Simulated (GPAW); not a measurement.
# Core-hole calculation of the Cl K edge in KClO3 (R3m)

What does one-electron theory with a core hole give for the Cl K edge of KClO3 (R3m)?

Main program and level: GPAW 26.7.0; X-ray absorption from dipole matrix elements to empty bands, plane-wave PAW LDA.

### 1. The starting structure

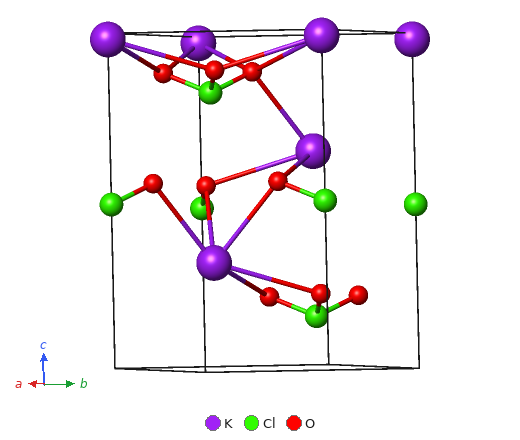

The cell as given, slightly off an axis (potassium purple, chlorine green, oxygen red). This picture shows the conventional cell, with its axes. Bonds to atoms that aren't drawn are left out. Some periodic images of atoms are drawn too.

### 2. The field without a hole

A plain self-consistent run shows whether there is a gap, which decides the set-up of the core-hole run.

scf.py reads:

```python
import numpy as np
from ase import Atoms
from ase.parallel import parprint, paropen
from gpaw import GPAW, PW, FermiDirac, Mixer, MixerDif, setup_paths
from gpaw.test import gen
setup_paths.insert(0, '.')
gen('Cl', name='nch1s', xcname='LDA', corehole=(1, 0, 0), write_xml=True)
from gpaw.mpi import world
world.barrier()

atoms = Atoms('KClO3',
    cell=[[2.9120082, 1.68124872, 3.0349034],
     [-2.9120082, 1.68124872, 3.0349034],
     [0, -3.36249744, 3.0349034]],
    scaled_positions=[[0.981463, 0.981463, 0.981463],
     [0.489136, 0.489136, 0.489136],
     [0.412752, 0.412752, 0.828861],
     [0.412752, 0.828861, 0.412752],
     [0.828861, 0.412752, 0.412752]],
    pbc=True)
atoms.calc = calc = GPAW(legacy_gpaw=True, mode=PW(500), xc='LDA', setups={1: 'nch1s'},
    kpts={'size': (6, 6, 6), 'gamma': True}, occupations=FermiDirac(0.05),
    charge=0, mixer=Mixer(0.1, 5, 50), maxiter=150,
    convergence={'density': 0.0001}, txt='scf.txt')
energy = atoms.get_potential_energy() + calc.get_reference_energy()
ef = calc.get_fermi_level()
out = dict(energy=energy, fermi=ef, forces=atoms.get_forces().tolist())
parprint(f'all-electron energy {energy:.4f} eV, Fermi level {ef:.4f} eV')
ev = np.array([[calc.get_eigenvalues(k, s) for k in range(len(calc.get_ibz_k_points()))] for s in range(calc.get_number_of_spins())])
out['homo'], out['lumo'], out['counts'] = ev[ev < ef].max(), ev[ev > ef].min(), sorted(set((ev < ef).sum((0, 2)).tolist()))
out['filled'] = (ev[:, 0] < ef).sum(1).tolist()
import json
with paropen('out.json', 'w') as f:
    json.dump(out, f)
```

Run with:

```bash
OMP_NUM_THREADS=1 mpirun -n 4 gpaw python scf.py
```

Numbers of over 12 decimals in the logs are rounded to 6 here.

The program printed:

```text
Input parameters:
  convergence: {density: 0.0001}
  kpts: {gamma: True,
         size: (6, 6, 6)}
  maxiter: 150
  mixer: {backend: pulay,
          beta: 0.1,
          method: separate,
          nmaxold: 5,
          weight: 50}
  mode: {ecut: 500.0,
         name: pw}
  occupations: {fixmagmom: False,
                name: fermi-dirac,
                width: 0.05}
  setups: {1: nch1s}

Initialize ...

[... PAW data sets ...]

Reference energy: -34943.523827  # eV

Spin-paired calculation

[... convergence settings ...]
Symmetries present (total): 2
  [... symmetry matrices ...]

216 k-points: 6 x 6 x 6 Monkhorst-Pack grid + [1/12,1/12,1/12]
68 k-points in the irreducible part of the Brillouin zone
       k-points in crystal coordinates                weights
   0:     0.00000000    0.00000000    0.00000000          1/216
   1:     0.00000000    0.00000000    0.16666667          2/216
   2:     0.00000000    0.00000000    0.33333333          2/216
   3:     0.00000000    0.00000000    0.50000000          1/216
   4:     0.16666667   -0.16666667    0.00000000          2/216
   5:     0.16666667   -0.16666667    0.16666667          4/216
   6:     0.16666667   -0.16666667    0.33333333          4/216
   7:     0.16666667   -0.16666667    0.50000000          2/216
   8:     0.16666667    0.00000000   -0.33333333          4/216
   9:     0.16666667    0.00000000   -0.16666667          4/216
          ...
  67:     0.50000000    0.50000000    0.50000000          1/216

Wave functions: Plane wave expansion
  Cutoff energy: 500.000 eV
  Number of coefficients (min, max): 2253, 2291
  Pulay-stress correction: 0.000000 eV/Ang^3 (de/decut=0.000000)
  Using FFTW library
  Wavefunction extrapolation:
    Improved wavefunction reuse through dual PAW basis

Occupation numbers: Fermi-Dirac:
  width: 0.0500  # eV

Eigensolver
   Davidson(niter=2)

Densities:
  Coarse grid: 24*24*24 grid
  Fine grid: 48*48*48 grid
  Total Charge: 0.000000

Density mixing:
  Method: separate
  Backend: pulay
  Linear mixing parameter: 0.1
  old densities: 5
  Width of damping distribution: 1.1
  Damping of long wavelength oscillations: 50

[... Hamiltonian set-up ...]
Number of atoms: 5
Number of atomic orbitals: 21
Number of bands in calculation: 21
Number of valence electrons: 34
Bands to converge: occupied

... initialized

Initializing position-dependent things.

Density initialized from atomic densities
Creating initial wave functions:
  21 bands from LCAO basis set

           K

         O     O
           Cl
          O

Atomic positions and initial magnetic moments

Positions:
   0 K      0.000000   -0.000000    8.935936    ( 0.0000,  0.0000,  0.0000)
   1 Cl    -0.000000    0.000000    4.453442    ( 0.0000,  0.0000,  0.0000)
   2 O      0.000000   -1.399165    5.020838    ( 0.0000,  0.0000,  0.0000)
   3 O     -1.211713    0.699583    5.020838    ( 0.0000,  0.0000,  0.0000)
   4 O      1.211713    0.699583    5.020838    ( 0.0000,  0.0000,  0.0000)

Unit cell:
           periodic     x           y           z      points  spacing
  1. axis:    yes    2.912008    1.681249    3.034903    24     0.1838
  2. axis:    yes   -2.912008    1.681249    3.034903    24     0.1838
  3. axis:    yes    0.000000   -3.362497    3.034903    24     0.1838

  Lengths:   4.529573   4.529573   4.529573
  Angles:   80.015030  80.015030  80.015030

Effective grid spacing dv^(1/3) = 0.1861

iter:   1   -27.822483
iter:   2   -25.695662   -0.84  -0.92
iter:   3   -23.892132   -0.77  -1.05
iter:   4   -23.863014   -1.59  -1.40
iter:   5   -23.809941   -2.38  -1.71
iter:   6   -23.810122   -3.78  -2.43
iter:   7   -23.808876c  -3.68  -2.57
iter:   8   -23.808640c  -4.70  -2.87
iter:   9   -23.808807c  -4.58  -3.00
iter:  10   -23.808506c  -4.59  -2.99
iter:  11   -23.808498c  -5.78  -3.71
iter:  12   -23.808495c  -6.59  -3.92
iter:  13   -23.808493c  -6.76  -4.02c
iter:  14   -23.808493c  -7.66c -4.33c

Converged after 14 iterations.

Dipole moment: (0.000000, -0.000000, 6.314377) |e|*Ang

Energy contributions relative to reference atoms: (reference = -34943.523827)

Kinetic:         +1.845361
Potential:       +4.450704
External:        +0.000000
XC:             -29.547352
Entropy (-ST):   +0.000000
Local:           -0.557206
SIC:             +0.000000
--------------------------
Free energy:    -23.808493
Extrapolated:   -23.808493

Showing only first 2 kpts
 Kpt  Band  Eigenvalues  Occupancy
  0    15     -0.19087    2.00000
  0    16      0.11003    2.00000
  0    17      5.90504    0.00000
  0    18      7.19785    0.00000

  1    15     -0.09870    2.00000
  1    16      0.06188    2.00000
  1    17      6.17463    0.00000
  1    18      7.00803    0.00000

Fermi level: 2.91929

Gap: 5.045 eV
Transition (v -> c):
  (s=0, k=67, n=16, [0.50, 0.50, 0.50]) -> (s=0, k=67, n=17, [0.50, 0.50, 0.50])
No difference between direct/indirect transitions

Forces in eV/Ang:
  0 K     0.00000   -0.00000    0.12705
  1 Cl    0.00000    0.00000    0.11831
  2 O     0.00000    0.14882   -0.08110
  3 O     0.12888   -0.07441   -0.08110
  4 O    -0.12888   -0.07441   -0.08110
Scalar-relativistic atomic LDA calculation for Cl (Chlorine, Z=17)
Core hole in 1s state (1s occupation: 2.0)
450 radial gridpoints.
|------------------------------------------------|
|------------------------------------------------|
[... the atom generator's iteration count ...]

Energy contributions:
-------------------------
Kinetic:     +461.711596
XC:           -26.712365
Potential:   -895.068763
-------------------------
Total:       -460.069532

state      eigenvalue         ekin         rmax
-----------------------------------------------
1s^2.0 :  -100.742161   137.761138        0.060
2s^2.0 :    -9.249220    21.499282        0.363
2p^6.0 :    -7.042117    20.643037        0.301
3s^2.0 :    -0.760282     3.449200        1.278
3p^5.0 :    -0.319739     2.486826        1.424
-----------------------------------------------
(units: Bohr and Hartree)

Generating PAW setup
Kinetic energy of the core from tauc = 443.785911
Cutoffs:
rc(s)=1.500
rc(p)=1.500
rc(d)=1.500
rc(vbar)=1.350
rc(comp)=1.500
rc(nct)=1.500

Kinetic energy of the core states: 442.379064
Charge: 0.0
Core electrons: 10.0
Valence electrons: 7.0
Pseudo-core charge: 0.174518
Shape function alpha=4.444
Pseudo-electron charge 7.502891
state    eigenvalue         norm
--------------------------------
3s(2) :    -0.760282     1.143215
*s    :     0.239718
3p(5) :    -0.319739     1.008389
*p    :     0.680261
*d    :     0.000000
--------------------------------

Diagonalizing with gridspacing h=0.050

state   all-electron     PAW
-------------------------------
3s:      -0.760282    -0.760987
3p:      -0.319739    -0.320416
*d:                    0.046341
*f:                    0.076040
-------------------------------
all-electron energy -34967.3323 eV, Fermi level 2.9193 eV
```

Run time: 13 s. Hardware: 4 MPI ranks of Arm Neoverse V2, shared host; peak memory 0.2 GiB; 50 s of CPU time.

The mesh shows a gap of 5.04 eV, so the hole is first treated in a charged cell, without the excited electron.

### 3. Spectrum without a core hole, Cl atom 2

Without a hole the spectrum is the empty density of states of the right symmetry on the absorber, weighted by matrix elements. It needs only the small cell and serves as the baseline. The data set with a hole of occupation 0 only carries the core orbital.

The absorber has 3 O at 1.51 Å (pyramidal, site symmetry 3m).

xas.py reads:

```python
import numpy as np
from ase import Atoms
from ase.parallel import parprint, paropen
from gpaw import GPAW, PW, FermiDirac, Mixer, MixerDif, setup_paths
from gpaw.test import gen
setup_paths.insert(0, '.')
gen('Cl', name='nch1s', xcname='LDA', corehole=(1, 0, 0), write_xml=True)
from gpaw.mpi import world
world.barrier()

atoms = Atoms('KClO3',
    cell=[[2.9120082, 1.68124872, 3.0349034],
     [-2.9120082, 1.68124872, 3.0349034],
     [0, -3.36249744, 3.0349034]],
    scaled_positions=[[0.981463, 0.981463, 0.981463],
     [0.489136, 0.489136, 0.489136],
     [0.412752, 0.412752, 0.828861],
     [0.412752, 0.828861, 0.412752],
     [0.828861, 0.412752, 0.412752]],
    pbc=True)
atoms.calc = calc = GPAW(legacy_gpaw=True, mode=PW(500), xc='LDA', setups={1: 'nch1s'},
    kpts={'size': (6, 6, 6), 'gamma': True}, occupations=FermiDirac(0.02),
    charge=0, mixer=Mixer(0.1, 5, 50), maxiter=150,
    convergence={'density': 0.0001}, txt='scf.txt')
energy = atoms.get_potential_energy() + calc.get_reference_energy()
ef = calc.get_fermi_level()
out = dict(energy=energy, fermi=ef, forces=atoms.get_forces().tolist())
parprint(f'all-electron energy {energy:.4f} eV, Fermi level {ef:.4f} eV')
ev = np.array([[calc.get_eigenvalues(k, s) for k in range(len(calc.get_ibz_k_points()))] for s in range(calc.get_number_of_spins())])
out['homo'], out['lumo'], out['counts'] = ev[ev < ef].max(), ev[ev > ef].min(), sorted(set((ev < ef).sum((0, 2)).tolist()))
out['filled'] = (ev[:, 0] < ef).sum(1).tolist()

from ase.units import Ha
from gpaw.xas import dipole_matrix_elements
nb = int(calc.get_number_of_electrons() / 2) + 56
top, nb = nb, nb + 8 + nb // 12
nscf = calc.fixed_density(kpts={'size': (5, 5, 5), 'gamma': True}, nbands=nb,
    convergence={'bands': top, 'eigenstates': 1e-5}, maxiter=60, txt='nscf.txt')
cell = atoms.cell.array
ops = [cell.T @ U.T @ np.linalg.inv(cell.T) for U in nscf.wfs.kd.symmetry.op_scc]
filled = [17]  # bands filled in the ground state, by spin
E = np.arange(-25, 34, 0.1)
fwhm = np.interp(E, [4, 25], [0.9, 3.5])
Y, X, zero, highest = 0, 0, 1e9, 1e9
for spin in range(nscf.get_number_of_spins()):
    wfs = nscf.wfs
    A = dipole_matrix_elements(wfs.setups[1])
    eps = np.zeros((wfs.kd.nibzkpts, nb))
    d = np.zeros((3, A.shape[1], wfs.kd.nibzkpts, nb), complex)
    for kpt in wfs.kpt_u:
        if kpt.s == spin and 1 in kpt.P_ani:
            eps[kpt.k] = kpt.eps_n * Ha
            d[:, :, kpt.k] = (kpt.weight * wfs.nspins / 2) ** 0.5 * np.inner(A, kpt.P_ani[1])
    world.sum(eps)
    world.sum(d)
    T = np.einsum('amkn,bmkn->abkn', d, d.conj()).real
    T = sum(np.einsum('ai,ijkn,bj->abkn', R, T, R) for R in ops) / len(ops)
    empty = np.ones_like(eps, bool) & (np.arange(nb) >= filled[spin])
    zero, highest = min(zero, eps[empty].min()), min(highest, eps[:, top - 1].min())
    lines = [(eps, T, empty)] if spin == 0 else lines + [(eps, T, empty)]
for eps, T, empty in lines:
    f = np.einsum('aakn->akn', T).reshape(3, -1)
    x = eps.ravel() - zero
    w = np.interp(x, E, fwhm) / 2.35482
    g = np.exp(-0.5 * ((E[:, None] - x) / w) ** 2) / (w * (2 * np.pi) ** 0.5)
    Y = Y + (f * empty.ravel()) @ g.T
    X = X + (f * ~empty.ravel()) @ g.T
out.update(E=E.round(2).tolist(), xas=Y.tolist(), xes=X.tolist(), zero=zero, valid=highest - zero, nk=len(eps), nb=nb)
for i in range(0, len(E), 10):
    parprint(f'{E[i]:7.2f}', *(f'{v:10.3e}' for v in Y[:, i]))
import json
with paropen('out.json', 'w') as f:
    json.dump(out, f)
```

Run with:

```bash
OMP_NUM_THREADS=1 mpirun -n 4 gpaw python xas.py
```

The program printed:

```text
Input parameters:
  convergence: {density: 0.0001}
  kpts: {gamma: True,
         size: (6, 6, 6)}
  maxiter: 150
  mixer: {backend: pulay,
          beta: 0.1,
          method: separate,
          nmaxold: 5,
          weight: 50}
  mode: {ecut: 500.0,
         name: pw}
  occupations: {fixmagmom: False,
                name: fermi-dirac,
                width: 0.02}
  setups: {1: nch1s}

Initialize ...

[...]
*p    :     0.680261
*d    :     0.000000
--------------------------------

Diagonalizing with gridspacing h=0.050

state   all-electron     PAW
-------------------------------
3s:      -0.760282    -0.760987
3p:      -0.319739    -0.320416
*d:                    0.046341
*f:                    0.076040
-------------------------------
all-electron energy -34967.3323 eV, Fermi level 2.9193 eV
[...]
32.00  1.344e-06  1.344e-06  2.643e-06
  33.00  1.578e-06  1.578e-06  2.619e-06
[key lines of the parts left out:]
Converged after 14 iterations.
Dipole moment: (0.000000, -0.000000, 6.314377) |e|*Ang
Free energy:    -23.808493
Fermi level: 2.91929
```

The job ended after 34 s (4 MPI ranks; peak memory 0.28 GiB).

The Cl K spectrum, Cl atom 2, no core hole (energy from the lowest empty level; intensity scaled to a mean of 1 over the first 20 eV; polarised curves are means over the symmetry-equivalent atoms):

| E (eV) | isotropic | ε ⊥ c | ε ∥ c |
| --- | --- | --- | --- |
| -2.0 | 0.00 | 0.00 | 0.00 |
| -0.5 | 0.42 | 0.61 | 0.03 |
| 1.0 | 4.60 | 5.73 | 2.34 |
| 2.5 | 0.74 | 0.37 | 1.50 |
| 4.0 | 0.56 | 0.55 | 0.57 |
| 5.5 | 0.33 | 0.37 | 0.23 |
| 7.0 | 0.29 | 0.31 | 0.25 |
| 8.5 | 0.61 | 0.75 | 0.32 |
| 10.0 | 1.05 | 1.13 | 0.89 |
| 11.5 | 0.96 | 1.03 | 0.81 |
| 13.0 | 0.75 | 0.84 | 0.59 |
| 14.5 | 0.58 | 0.69 | 0.35 |
| 16.0 | 0.56 | 0.68 | 0.31 |
| 17.5 | 0.71 | 0.84 | 0.46 |
| 19.0 | 0.74 | 0.86 | 0.49 |
| 20.5 | 0.60 | 0.67 | 0.46 |
| 22.0 | 0.49 | 0.50 | 0.46 |
| 23.5 | 0.42 | 0.40 | 0.46 |
| 25.0 | 0.37 | 0.33 | 0.46 |
| 26.5 | 0.36 | 0.31 | 0.47 |
| 28.0 | 0.36 | 0.30 | 0.48 |
| 29.5 | 0.37 | 0.27 | 0.55 |
| 31.0 | 0.42 | 0.30 | 0.66 |

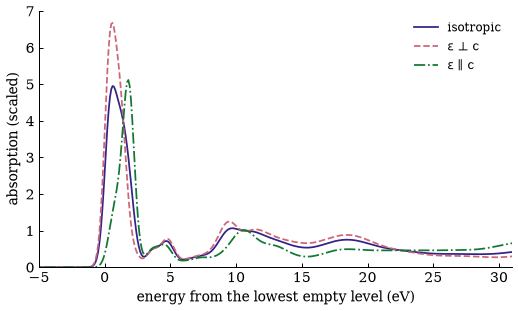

The Cl K edge, Cl atom 2, no core hole: main maxima at 0.6, 9.7 and 18.4 eV.

Main maxima below 24 eV (height): 0.6 eV (4.95), 4.7 eV (0.72), 9.7 eV (1.07) and 18.4 eV (0.75). A K edge sees empty p states on the absorber.

The same matrix elements for filled bands give the Cl K emission of Cl atom 2 (ground-state approximation; energy from the lowest empty level, largest value 1):

| E (eV) | emission |
| --- | --- |
| -24.0 | 0.37 |
| -22.5 | 0.00 |
| -21.0 | 0.00 |
| -19.5 | 0.00 |
| -18.0 | 0.00 |
| -16.5 | 0.01 |
| -15.0 | 0.01 |
| -13.5 | 0.00 |
| -12.0 | 0.83 |
| -10.5 | 0.03 |
| -9.0 | 0.00 |
| -7.5 | 0.00 |
| -6.0 | 0.07 |
| -4.5 | 0.01 |
| -3.0 | 0.00 |
| -1.5 | 0.00 |
| 0.0 | 0.00 |
| 1.5 | 0.00 |
| 3.0 | 0.00 |

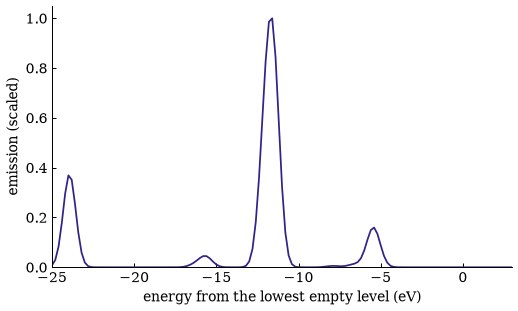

X-ray emission from the filled bands.

Emission maxima: -24.0 eV (0.37), -11.6 eV (1.00) and -5.4 eV (0.16).

### 4. Supercell without a hole, the energy reference

The photon energy needs a difference of total energies, so the cell and mesh of the coming hole run are first run without a hole.

Changes to scf.py since step 2:

```diff
@@ -10,14 +10,29 @@
 
-atoms = Atoms('KClO3',
-    cell=[[2.9120082, 1.68124872, 3.0349034],
-     [-2.9120082, 1.68124872, 3.0349034],
-     [0, -3.36249744, 3.0349034]],
+atoms = Atoms('K4Cl4O12',
+    cell=[[-5.8240164, -3.36249744, 3.0349034],
+     [5.8240164, -3.36249744, 3.0349034],
+     [0, 6.72499487, 3.0349034]],
     scaled_positions=[[0.981463, 0.981463, 0.981463],
+     [0.481463, 0.481463, 0.981463],
+     [0.481463, 0.981463, 0.481463],
+     [0.981463, 0.481463, 0.481463],
      [0.489136, 0.489136, 0.489136],
-     [0.412752, 0.412752, 0.828861],
-     [0.412752, 0.828861, 0.412752],
-     [0.828861, 0.412752, 0.412752]],
+     [0.989136, 0.989136, 0.489136],
+     [0.989136, 0.489136, 0.989136],
+     [0.489136, 0.989136, 0.989136],
+     [0.6208065, 0.6208065, 0.412752],
+     [0.1208065, 0.1208065, 0.412752],
+     [0.1208065, 0.6208065, 0.912752],
+     [0.6208065, 0.1208065, 0.912752],
+     [0.6208065, 0.412752, 0.6208065],
+     [0.1208065, 0.912752, 0.6208065],
+     [0.1208065, 0.412752, 0.1208065],
+     [0.6208065, 0.912752, 0.1208065],
+     [0.412752, 0.6208065, 0.6208065],
+     [0.912752, 0.1208065, 0.6208065],
+     [0.912752, 0.6208065, 0.1208065],
+     [0.412752, 0.1208065, 0.1208065]],
     pbc=True)
-atoms.calc = calc = GPAW(legacy_gpaw=True, mode=PW(500), xc='LDA', setups={1: 'nch1s'},
-    kpts={'size': (6, 6, 6), 'gamma': True}, occupations=FermiDirac(0.05),
+atoms.calc = calc = GPAW(legacy_gpaw=True, mode=PW(500), xc='LDA', setups={4: 'nch1s'},
+    kpts={'size': (3, 3, 3), 'gamma': True}, occupations=FermiDirac(0.02),
     charge=0, mixer=Mixer(0.1, 5, 50), maxiter=150,
```

Run with:

```bash
OMP_NUM_THREADS=1 mpirun -n 4 gpaw python scf.py
```

The program printed:

```text
Input parameters:
  convergence: {density: 0.0001}
  kpts: {gamma: True,
         size: (3, 3, 3)}
  maxiter: 150
  mixer: {backend: pulay,
          beta: 0.1,
          method: separate,
          nmaxold: 5,
          weight: 50}
  mode: {ecut: 500.0,
         name: pw}
  occupations: {fixmagmom: False,
                name: fermi-dirac,
                width: 0.02}
  setups: {4: nch1s}

Initialize ...

[...]
3s(2) :    -0.760282     1.143215
*s    :     0.239718
3p(5) :    -0.319739     1.008389
*p    :     0.680261
*d    :     0.000000
--------------------------------

Diagonalizing with gridspacing h=0.050

state   all-electron     PAW
-------------------------------
3s:      -0.760282    -0.760987
3p:      -0.319739    -0.320416
*d:                    0.046341
*f:                    0.076040
-------------------------------
all-electron energy -139869.3271 eV, Fermi level 2.8735 eV
[key lines of the parts left out:]
Converged after 14 iterations.
Dipole moment: (0.000000, 0.000000, 31.712414) |e|*Ang
Free energy:    -95.231804
Fermi level: 2.87352
```

Elapsed: 50 s, on 4 MPI ranks; peak memory 0.32 GiB.

Reference energy: -139869.327 eV with the cores included.

(Continued in part 2 of 3.)

[Banner, clock and machine lines of the logs are left out without a mark of their own.]

[Logs are printed without paths, hosts, clocks, repeated set-up lines and the standing remarks that a program may print on its own settings, such as how far it seeks lower states.]

[Hosts, paths, dates, database ids (printed as entryN), source tags and the programs' standing remarks are cut or masked in the printed files.]

[Lists of maxima count a maximum above −3 eV only where it reaches 4 % of the highest in the window and stands out from its surroundings by 2 % of it (1.5 % where it reaches 55 %); shoulders and weaker maxima are passed over, and of the rest the first, up to two pre-edge ones and the few strongest are named.]
